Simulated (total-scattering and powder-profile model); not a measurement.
# When intensities mislead: texture in Ba₃NaN

Ba₃NaN in the hexagonal space group P6₃/mmc, with a = 8.543 Å and c = 6.986 Å (computed by DFT). The lines were simulated for Mo Kα₁ and Kα₂ radiation, once for crystallites that point in all directions alike and once for a sample with a preferred orientation. Lines that stand closer than their width are drawn as one, and each pattern is scaled to its own strongest.

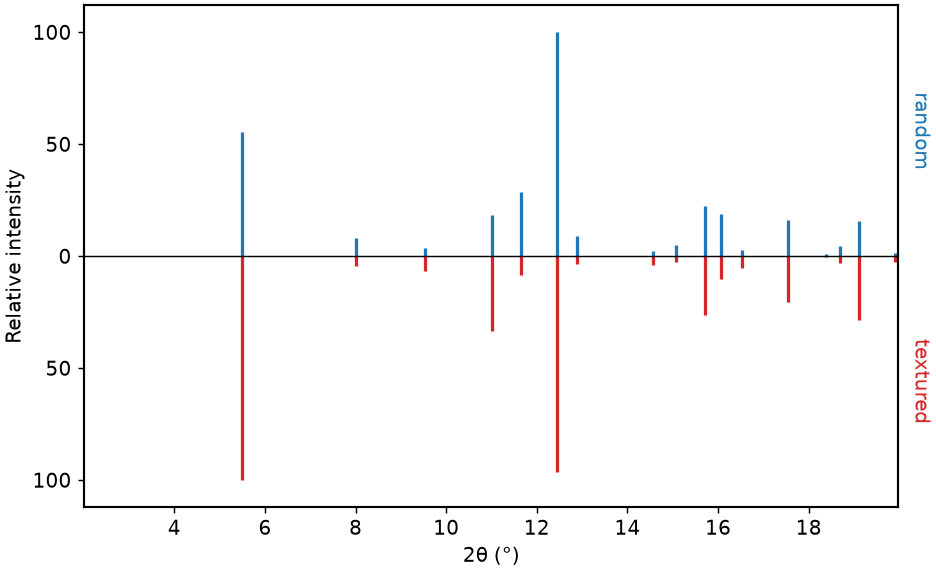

(100) at 5.5° changes most, from 55 % to 100 % of the strongest peak. The texture follows the March–Dollase function with parameter 1.5, over 1: crystallites lie mostly with (001) planes standing on the sample's surface, as needles do, and reflections of planes near to (001) lose. All lines stay in place. Only the intensities mislead, for instance when they are used to find atomic positions or phase fractions. The structure is taken as given: this run doesn't tell whether it is the form that the compound takes at room conditions.
